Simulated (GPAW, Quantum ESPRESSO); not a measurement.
# CdS (Hawleyite, F-43m): the S K absorption edge, part 3 of 4

Aim: the S K edge of CdS (Hawleyite, F-43m) by two routes, a Lanczos recursion (XSpectra) and a sum over empty bands (GPAW), to see which features are robust.

Quantum ESPRESSO 7.5 and GPAW 26.7.0; core-hole supercells, plane-wave PAW PBE.

So far. Step 8 (Spectrum with FCH, S atom 2 (Quantum ESPRESSO)): The hole costs E(hole) − E(ground) = 2476.19 eV, and the lowest empty level of the hole cell lies at 6.52 eV, which puts the zero at 2482.72 eV. One term is added: -16.94 eV, since the hole is spin-paired here and a spin-polarised one costs that much less in the free atom (computed apart). The photon energy is then 2465.78 eV. The functional and the charged cell's background leave an error of a few eV in such absolute values.

### 9. Another broadening

Level of this step: X-ray absorption near-edge structure, plane-wave PAW PBE, one-electron final states by a Lanczos continued fraction (Quantum ESPRESSO).

The final state's lifetime shortens with energy, so measured features broaden above the edge; the saved Lanczos coefficients are redrawn with a width that grows.

Input file xspectra_plot.in:

```
&input_xspectra
   calculation='xanes_dipole', edge='K'
   prefix='x', outdir='tmp', xiabs=2, xe0=5.9438
   xonly_plot=.true., x_save_file='xanes.sav'
   xniter=3000, xcheck_conv=20, xerror=0.005
   xcoordcrys=.false., xepsilon(1)=1, xepsilon(2)=0, xepsilon(3)=0
/
&plot
   xnepoint=413, xemin=-10, xemax=45, terminator=.true., cut_occ_states=.true.
   gamma_mode='variable', gamma_energy(1)=4, gamma_energy(2)=25, gamma_value(1)=0.3, gamma_value(2)=2.5
/
&pseudos
   filecore='../S.wfc'
/
&cut_occ
   cut_desmooth=0.1, cut_stepl=0.05, cut_stepu=0.05, cut_ierror=1e-5
/
4 4 4 0 0 0
```

Run with:

```sh
$ OMP_NUM_THREADS=1 xspectra.x -in xspectra_plot.in > xspectra_plot.out
```

Numbers of over 12 decimals in the logs are rounded to 6 here.

Output:

```text
     [... banner and references ...]
Reading input_file
     -------------------------------------------------------------------------

     calculation: xanes_dipole

     xonly_plot: TRUE
        => only the spectrum plot

     main plot parameters:
        cut_occ_states: TRUE
        gamma_mode:  variable
        -> first, constant up to point ( 4.00, 0.30) [eV]
        -> then, linear up to point (25.00, 2.50) [eV]
        -> finally, constant up to xemax
        xemin [eV]: -10.00
        xemax [eV]:  45.00
        xnepoint:  413
[...]
xemin [eV]: -10.00
        xemax [eV]:  45.00
        xnepoint:  413
        energy-dependent broadening parameter:
         -> first, constant up to point ( 4.00, 0.30) [eV]
         -> then, linear up to point (25.00, 2.50) [eV]
         -> finally, constant up to xemax
        Core level energy [eV]:  -2472.
         (from electron binding energy of neutral atoms in X-ray data booklet)

     Cross-section successfully written in xanes.dat

     -------------------------------------------------------------------------
                                END JOB XSpectra
     -------------------------------------------------------------------------
[key lines of the parts left out:]
Fermi level [eV]:   5.3659
```

It took 1.1 s on 1 MPI rank of Arm Neoverse V2, shared host; peak memory 0.04 GiB.

With a Lorentzian half width 0.3 eV up to 4 eV, rising linearly to 2.5 eV at 25 eV (counted from xe0, 0.6 eV below the zero used here), the maxima are 3.3 eV (2.07), 6.1 eV (1.45), 7.3 eV (1.37) and 14.5 eV (1.15).

### 10. Supercell with XCH, S atom 2 (Quantum ESPRESSO)

The holes are 5.8 Å apart. The excited electron is kept in the cell, where it fills the lowest empty states and screens the hole.

Changed against the first core-hole run: core hole to XCH.

Input file scf.in:

```
&control
   calculation='scf', prefix='x', pseudo_dir='../pp', outdir='tmp', tprnfor=.true.
/
&system
   ibrav=0, nat=8, ntyp=3, nbnd=45
   ecutwfc=44, ecutrho=560
   occupations='smearing', smearing='gaussian', degauss=0.003
/
&electrons
   conv_thr=8.0e-08, electron_maxstep=120
   mixing_beta=0.5
/
ATOMIC_SPECIES
Cd 1.0 Cd.pbe-n-kjpaw.UPF
S0 1.0 S.pbe-nl-kjpaw-1sch.UPF
S 1.0 S.pbe-nl-kjpaw.UPF
CELL_PARAMETERS angstrom
  0.00000000 -5.83300000 0.00000000
  -5.83300000 0.00000000 0.00000000
  0.00000000 0.00000000 -5.83300000
ATOMIC_POSITIONS crystal
Cd   0.00000000 0.00000000 0.00000000
Cd   0.50000000 0.00000000 0.50000000
Cd   0.00000000 0.50000000 0.50000000
Cd   0.50000000 0.50000000 0.00000000
S0   0.25000000 0.25000000 0.25000000
S    0.75000000 0.25000000 0.75000000
S    0.25000000 0.75000000 0.75000000
S    0.75000000 0.75000000 0.25000000
K_POINTS automatic
3 3 3 0 0 0
```

Run with:

```sh
$ OMP_NUM_THREADS=1 mpirun --oversubscribe --bind-to none -np 4 pw.x -nk 4 -in scf.in > scf.out
```

Output:

```text
     [... banner and references ...]
[banner, memory and clock lines left out]
using ibrav=0 with symmetry is DISCOURAGED, use correct ibrav instead

     G-vector sticks info

     bravais-lattice index     =            0
     lattice parameter (alat)  =      11.0228  a.u.
     unit-cell volume          =    1339.2835 (a.u.)^3
     number of atoms/cell      =            8
     number of atomic types    =            3
     number of electrons       =        73.00
     number of Kohn-Sham states=           45
     kinetic-energy cutoff     =      44.0000  Ry
     charge density cutoff     =     560.0000  Ry
     scf convergence threshold =      8.0E-08
     mixing beta               =       0.5000
     number of iterations used =            8  plain     mixing
     Exchange-correlation= SLA  PW   PBX  PBC
                           (   1   4   3   4   0   0   0)

     celldm(1)=  11.022772  celldm(2)=   0.000000  celldm(3)=   0.000000
     celldm(4)=   0.000000  celldm(5)=   0.000000  celldm(6)=   0.000000

     crystal axes: (cart. coord. in units of alat)
               a(1) = (   0.000000  -1.000000   0.000000 )
               a(2) = (  -1.000000   0.000000   0.000000 )
               a(3) = (   0.000000   0.000000  -1.000000 )

     reciprocal axes: (cart. coord. in units 2 pi/alat)
               b(1) = ( -0.000000 -1.000000 -0.000000 )
               b(2) = ( -1.000000 -0.000000 -0.000000 )
               b(3) = ( -0.000000 -0.000000 -1.000000 )

     PseudoPot. #1 for Cd:     Pseudo is Projector augmented-wave + core cor, Zval = 12.0

     ../pp/S.pbe-nl-kjpaw-1sch.UPF
     Pseudo is Projector augmented-wave + core cor, Zval =  7.0
[...]
iteration # 11     ecut=    44.00 Ry     beta= 0.50
     Davidson diagonalization with overlap
     ethr =  2.21E-10,  avg # of iterations =  6.8

     End of self-consistent calculation

          k =-0.0000-0.0000-0.0000 (  6619 PWs)   bands (ev):

    -9.6541  -6.4866  -6.0772  -6.0772  -2.1784  -2.1784  -2.1784  -1.8659
    -1.8659  -1.8659  -1.7587  -1.7587  -1.7587  -1.6868  -1.6868  -1.6868
    -1.5746  -1.5746  -1.4835  -1.4835  -1.4835  -1.3269  -1.1177  -1.1177
     0.9404   0.9404   0.9404   2.7606   2.7606   2.7606   3.8282   3.8282
     3.8282   5.3162   5.3162   5.3162   6.3852   9.0600   9.0987   9.0987
     9.8288   9.8289   9.8289  12.1489  12.1489

     [... bands of 3 further k-points ...]

     the Fermi energy is     8.3060 ev

!    total energy              =   -1792.10744608 Ry
     total all-electron energy =    -47768.803619 Ry
     estimated scf accuracy    <       0.00000007 Ry
     smearing contrib. (-TS)   =      -0.00033835 Ry
     internal energy E=F+TS    =   -1792.10710772 Ry

     The total energy is F=E-TS. E is the sum of the following terms:
     one-electron contribution =    -146.33208361 Ry
     hartree contribution      =     133.45615865 Ry
     xc contribution           =    -113.19161264 Ry
     ewald contribution        =    -348.38040275 Ry
     one-center paw contrib.   =   -1317.65916736 Ry

     convergence has been achieved in  11 iterations

     Forces acting on atoms (cartesian axes, Ry/au):

     atom    1 type  1   force =     0.01971741    0.01971741    0.01971741
     atom    2 type  1   force =     0.01971741   -0.01971741   -0.01971741
     atom    3 type  1   force =    -0.01971741    0.01971741   -0.01971741
[...]
atom    7 type  3   force =    -0.00000000   -0.00000000   -0.00000000
     atom    8 type  3   force =    -0.00000000   -0.00000000   -0.00000000

     Total force =     0.068303     Total SCF correction =     0.000303

     XML data file, charge density, pseudopotentials, collected wavefunctions
```

Elapsed: 23 s, on 4 MPI ranks; peak memory 0.4 GiB; 91 s of CPU time.

Energy with the hole: -649927.683 eV, cores included.

### 11. Excitation energy, S atom 2 (Quantum ESPRESSO)

With the excited electron kept in the cell the system stays neutral, and the energy difference is an excitation energy by itself. In a small cell that electron takes up a good share of the lowest empty band, or all of one, which shifts the value from the true onset.

The total-energy difference is 2484.20 eV. With the free-atom term of -16.94 eV for this edge, the photon energy is 2467.26 eV.

### 12. Ground state of the crystal (GPAW)

The second program starts from its own ground state, on the same cell and functional.

Input file scf.py:

```python
import numpy as np
from ase import Atoms
from ase.parallel import parprint, paropen
from gpaw import GPAW, PW, FermiDirac, Mixer, MixerDif, setup_paths
from gpaw.test import gen
setup_paths.insert(0, '.')
gen('S', name='nch1s', xcname='PBE', corehole=(1, 0, 0), write_xml=True)
from gpaw.mpi import world
world.barrier()

atoms = Atoms('CdS',
    cell=[[0, 2.9165, 2.9165],
     [2.9165, 0, 2.9165],
     [2.9165, 2.9165, 0]],
    scaled_positions=[[0, 0, 0],
     [0.75, 0.75, 0.75]],
    pbc=True)
atoms.calc = calc = GPAW(legacy_gpaw=True, mode=PW(500), xc='PBE', setups={1: 'nch1s'},
    kpts={'size': (7, 7, 7), 'gamma': True}, occupations=FermiDirac(0.05),
    charge=0, mixer=Mixer(0.1, 5, 50), maxiter=150,
    convergence={'density': 0.0001}, txt='scf.txt')
energy = atoms.get_potential_energy() + calc.get_reference_energy()
ef = calc.get_fermi_level()
out = dict(energy=energy, fermi=ef, forces=atoms.get_forces().tolist())
parprint(f'all-electron energy {energy:.4f} eV, Fermi level {ef:.4f} eV')
ev = np.array([[calc.get_eigenvalues(k, s) for k in range(len(calc.get_ibz_k_points()))] for s in range(calc.get_number_of_spins())])
out['homo'], out['lumo'], out['counts'] = ev[ev < ef].max(), ev[ev > ef].min(), sorted(set((ev < ef).sum((0, 2)).tolist()))
out['filled'] = (ev[:, 0] < ef).sum(1).tolist()
import json
with paropen('out.json', 'w') as f:
    json.dump(out, f)
```

Run with:

```sh
$ OMP_NUM_THREADS=1 mpirun -n 4 gpaw python scf.py
```

Output:

```text
Input parameters:
  convergence: {density: 0.0001}
  kpts: {gamma: True,
         size: (7, 7, 7)}
  maxiter: 150
  mixer: {backend: pulay,
          beta: 0.1,
          method: separate,
          nmaxold: 5,
          weight: 50}
  mode: {ecut: 500.0,
         name: pw}
  occupations: {fixmagmom: False,
                name: fermi-dirac,
                width: 0.05}
  setups: {1: nch1s}
  xc: PBE

Initialize ...

[...]
3s(2) :    -0.634076     1.192540
*s    :     0.365924
3p(4) :    -0.257545     0.999977
*p    :     0.742455
*d    :     0.000000
--------------------------------

Diagonalizing with gridspacing h=0.050

state   all-electron     PAW
-------------------------------
3s:      -0.634076    -0.634693
3p:      -0.257545    -0.257957
*d:                    0.042231
*f:                    0.074234
-------------------------------
all-electron energy -163037.0559 eV, Fermi level 4.1984 eV
[key lines of the parts left out:]
Converged after 12 iterations.
Dipole moment: (2.634843, 2.634843, 2.634843) |e|*Ang
Free energy:     -6.317329
Fermi level: 4.19842
```

The mesh shows a gap of 1.13 eV, so the hole is first treated in a charged cell, without the excited electron.

### 13. Spectrum without a core hole, S atom 2 (GPAW)

This cheap baseline ignores the attraction of the hole: it shows the absorber's empty states as they are in the ground state. The data set with a hole of occupation 0 only carries the core orbital.

Input file xas.py:

```python
import numpy as np
from ase import Atoms
from ase.parallel import parprint, paropen
from gpaw import GPAW, PW, FermiDirac, Mixer, MixerDif, setup_paths
from gpaw.test import gen
setup_paths.insert(0, '.')
gen('S', name='nch1s', xcname='PBE', corehole=(1, 0, 0), write_xml=True)
from gpaw.mpi import world
world.barrier()

atoms = Atoms('CdS',
    cell=[[0, 2.9165, 2.9165],
     [2.9165, 0, 2.9165],
     [2.9165, 2.9165, 0]],
    scaled_positions=[[0, 0, 0],
     [0.75, 0.75, 0.75]],
    pbc=True)
atoms.calc = calc = GPAW(legacy_gpaw=True, mode=PW(500), xc='PBE', setups={1: 'nch1s'},
    kpts={'size': (7, 7, 7), 'gamma': True}, occupations=FermiDirac(0.02),
    charge=0, mixer=Mixer(0.1, 5, 50), maxiter=150,
    convergence={'density': 0.0001}, txt='scf.txt')
energy = atoms.get_potential_energy() + calc.get_reference_energy()
ef = calc.get_fermi_level()
out = dict(energy=energy, fermi=ef, forces=atoms.get_forces().tolist())
parprint(f'all-electron energy {energy:.4f} eV, Fermi level {ef:.4f} eV')
ev = np.array([[calc.get_eigenvalues(k, s) for k in range(len(calc.get_ibz_k_points()))] for s in range(calc.get_number_of_spins())])
out['homo'], out['lumo'], out['counts'] = ev[ev < ef].max(), ev[ev > ef].min(), sorted(set((ev < ef).sum((0, 2)).tolist()))
out['filled'] = (ev[:, 0] < ef).sum(1).tolist()

from ase.units import Ha
from gpaw.xas import dipole_matrix_elements
nb = int(calc.get_number_of_electrons() / 2) + 33
top = nb
nscf = calc.fixed_density(kpts={'size': (7, 7, 7), 'gamma': True},
    convergence={'eigenstates': 1.0}, txt='nscf.txt')
nscf.diagonalize_full_hamiltonian(nbands=nb)
cell = atoms.cell.array
ops = [cell.T @ U.T @ np.linalg.inv(cell.T) for U in nscf.wfs.kd.symmetry.op_scc]
filled = [9]  # bands filled in the ground state, by spin
E = np.arange(-25, 34, 0.1)
fwhm = np.interp(E, [4, 25], [0.9, 3.5])
Y, X, zero, highest = 0, 0, 1e9, 1e9
for spin in range(nscf.get_number_of_spins()):
    wfs = nscf.wfs
    A = dipole_matrix_elements(wfs.setups[1])
    eps = np.zeros((wfs.kd.nibzkpts, nb))
    d = np.zeros((3, A.shape[1], wfs.kd.nibzkpts, nb), complex)
    for kpt in wfs.kpt_u:
        if kpt.s == spin and 1 in kpt.P_ani:
            eps[kpt.k] = kpt.eps_n * Ha
            d[:, :, kpt.k] = (kpt.weight * wfs.nspins / 2) ** 0.5 * np.inner(A, kpt.P_ani[1])
    world.sum(eps)
    world.sum(d)
    T = np.einsum('amkn,bmkn->abkn', d, d.conj()).real
    T = sum(np.einsum('ai,ijkn,bj->abkn', R, T, R) for R in ops) / len(ops)
    empty = np.ones_like(eps, bool) & (np.arange(nb) >= filled[spin])
    zero, highest = min(zero, eps[empty].min()), min(highest, eps[:, top - 1].min())
    lines = [(eps, T, empty)] if spin == 0 else lines + [(eps, T, empty)]
for eps, T, empty in lines:
    f = np.einsum('aakn->akn', T).reshape(3, -1)
    x = eps.ravel() - zero
    w = np.interp(x, E, fwhm) / 2.35482
    g = np.exp(-0.5 * ((E[:, None] - x) / w) ** 2) / (w * (2 * np.pi) ** 0.5)
    Y = Y + (f * empty.ravel()) @ g.T
    X = X + (f * ~empty.ravel()) @ g.T
out.update(E=E.round(2).tolist(), xas=Y.tolist(), xes=X.tolist(), zero=zero, valid=highest - zero, nk=len(eps), nb=nb)
for i in range(0, len(E), 10):
    parprint(f'{E[i]:7.2f}', *(f'{v:10.3e}' for v in Y[:, i]))
import json
with paropen('out.json', 'w') as f:
    json.dump(out, f)
```

Run with:

```sh
$ OMP_NUM_THREADS=1 mpirun -n 4 gpaw python xas.py
```

Output:

```text
Input parameters:
  convergence: {density: 0.0001}
  kpts: {gamma: True,
         size: (7, 7, 7)}
  maxiter: 150
  mixer: {backend: pulay,
          beta: 0.1,
          method: separate,
          nmaxold: 5,
          weight: 50}
  mode: {ecut: 500.0,
         name: pw}
  occupations: {fixmagmom: False,
                name: fermi-dirac,
                width: 0.02}
  setups: {1: nch1s}
  xc: PBE

Initialize ...

[...]
*p    :     0.742455
*d    :     0.000000
--------------------------------

Diagonalizing with gridspacing h=0.050

state   all-electron     PAW
-------------------------------
3s:      -0.634076    -0.634693
3p:      -0.257545    -0.257957
*d:                    0.042231
*f:                    0.074234
-------------------------------
all-electron energy -163037.0559 eV, Fermi level 4.0399 eV
[...]
32.00  2.950e-06  2.950e-06  2.950e-06
  33.00  2.907e-06  2.907e-06  2.907e-06
[key lines of the parts left out:]
Converged after 12 iterations.
Dipole moment: (2.634843, 2.634843, 2.634843) |e|*Ang
Free energy:     -6.317329
Fermi level: 4.03991
```

The S K spectrum, S atom 2, no core hole (energy from the lowest empty level; intensity scaled to a mean of 1 over the first 20 eV):

| E (eV) | intensity |
| --- | --- |
| -2.0 | 0.00 |
| -0.5 | 0.00 |
| 1.0 | 0.13 |
| 2.5 | 1.10 |
| 4.0 | 1.67 |
| 5.5 | 1.43 |
| 7.0 | 1.59 |
| 8.5 | 1.17 |
| 10.0 | 0.56 |
| 11.5 | 0.48 |
| 13.0 | 0.98 |
| 14.5 | 1.23 |
| 16.0 | 1.19 |
| 17.5 | 0.74 |
| 19.0 | 0.63 |
| 20.5 | 0.69 |
| 22.0 | 0.70 |
| 23.5 | 0.87 |
| 25.0 | 1.10 |
| 26.5 | 1.14 |
| 28.0 | 1.04 |
| 29.5 | 1.00 |
| 31.0 | 1.02 |

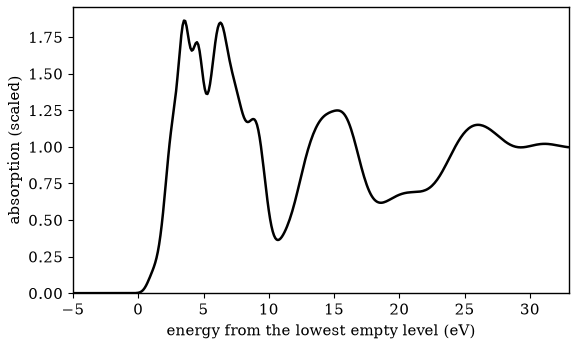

The S K edge, S atom 2, no core hole: main maxima at 3.5, 4.5 and 6.3 eV.

Main maxima below 24 eV (height): 3.5 eV (1.86), 4.5 eV (1.71), 6.3 eV (1.85) and 15.2 eV (1.25). 

The same matrix elements for filled bands give the S K emission of S atom 2 (ground-state approximation; energy from the lowest empty level, largest value 1):

| E (eV) | emission |
| --- | --- |
| -24.0 | 0.00 |
| -22.5 | 0.00 |
| -21.0 | 0.00 |
| -19.5 | 0.00 |
| -18.0 | 0.00 |
| -16.5 | 0.00 |
| -15.0 | 0.00 |
| -13.5 | 0.00 |
| -12.0 | 0.00 |
| -10.5 | 0.00 |
| -9.0 | 0.09 |
| -7.5 | 0.01 |
| -6.0 | 0.03 |
| -4.5 | 0.27 |
| -3.0 | 0.80 |
| -1.5 | 0.50 |
| 0.0 | 0.00 |
| 1.5 | 0.00 |
| 3.0 | 0.00 |

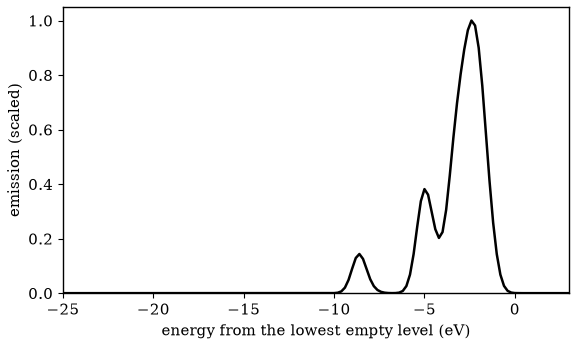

X-ray emission from the filled bands.

Emission maxima: -8.6 eV (0.14), -5.0 eV (0.38) and -2.4 eV (1.00).

### 14. Reference energy of the supercell (GPAW)

Total energies of two programs can't be mixed, so the cell and mesh of GPAW's hole run get a reference energy of their own.

Changes to scf.py since step 12:

```diff
@@ -10,11 +10,17 @@
 
-atoms = Atoms('CdS',
-    cell=[[0, 2.9165, 2.9165],
-     [2.9165, 0, 2.9165],
-     [2.9165, 2.9165, 0]],
+atoms = Atoms('Cd4S4',
+    cell=[[0, -5.833, 0],
+     [-5.833, 0, 0],
+     [0, 0, -5.833]],
     scaled_positions=[[0, 0, 0],
-     [0.75, 0.75, 0.75]],
+     [0.5, 0, 0.5],
+     [0, 0.5, 0.5],
+     [0.5, 0.5, 0],
+     [0.25, 0.25, 0.25],
+     [0.75, 0.25, 0.75],
+     [0.25, 0.75, 0.75],
+     [0.75, 0.75, 0.25]],
     pbc=True)
-atoms.calc = calc = GPAW(legacy_gpaw=True, mode=PW(500), xc='PBE', setups={1: 'nch1s'},
-    kpts={'size': (7, 7, 7), 'gamma': True}, occupations=FermiDirac(0.05),
+atoms.calc = calc = GPAW(legacy_gpaw=True, mode=PW(500), xc='PBE', setups={4: 'nch1s'},
+    kpts={'size': (3, 3, 3), 'gamma': True}, occupations=FermiDirac(0.02),
     charge=0, mixer=Mixer(0.1, 5, 50), maxiter=150,
```

Run with:

```sh
$ OMP_NUM_THREADS=1 mpirun -n 4 gpaw python scf.py
```

Output:

```text
Input parameters:
  convergence: {density: 0.0001}
  kpts: {gamma: True,
         size: (3, 3, 3)}
  maxiter: 150
  mixer: {backend: pulay,
          beta: 0.1,
          method: separate,
          nmaxold: 5,
          weight: 50}
  mode: {ecut: 500.0,
         name: pw}
  occupations: {fixmagmom: False,
                name: fermi-dirac,
                width: 0.02}
  setups: {4: nch1s}
  xc: PBE

Initialize ...

[...]
3s(2) :    -0.634076     1.192540
*s    :     0.365924
3p(4) :    -0.257545     0.999977
*p    :     0.742455
*d    :     0.000000
--------------------------------

Diagonalizing with gridspacing h=0.050

state   all-electron     PAW
-------------------------------
3s:      -0.634076    -0.634693
3p:      -0.257545    -0.257957
*d:                    0.042231
*f:                    0.074234
-------------------------------
all-electron energy -652148.2124 eV, Fermi level 4.0399 eV
[key lines of the parts left out:]
Converged after 12 iterations.
Dipole moment: (-0.000009, -0.000009, -0.000009) |e|*Ang
Free energy:    -25.259204
Fermi level: 4.03985
```

Reference energy: -652148.212 eV with the cores included.

(Part 3 of 4 ends here.)

[Banner, clock and machine lines of the logs are left out without a mark of their own.]

[Logs are printed without paths, hosts, clocks, repeated set-up lines and the standing remarks that a program may print on its own settings, such as how far it seeks lower states.]

[Hosts, paths, dates, database ids (printed as entryN), source tags and the programs' standing remarks are cut or masked in the printed files.]

[Lists of maxima count a maximum above −3 eV only where it reaches 4 % of the highest in the window and stands out from its surroundings by 2 % of it (1.5 % where it reaches 55 %); shoulders and weaker maxima are passed over, and of the rest the first, up to two pre-edge ones and the few strongest are named.]
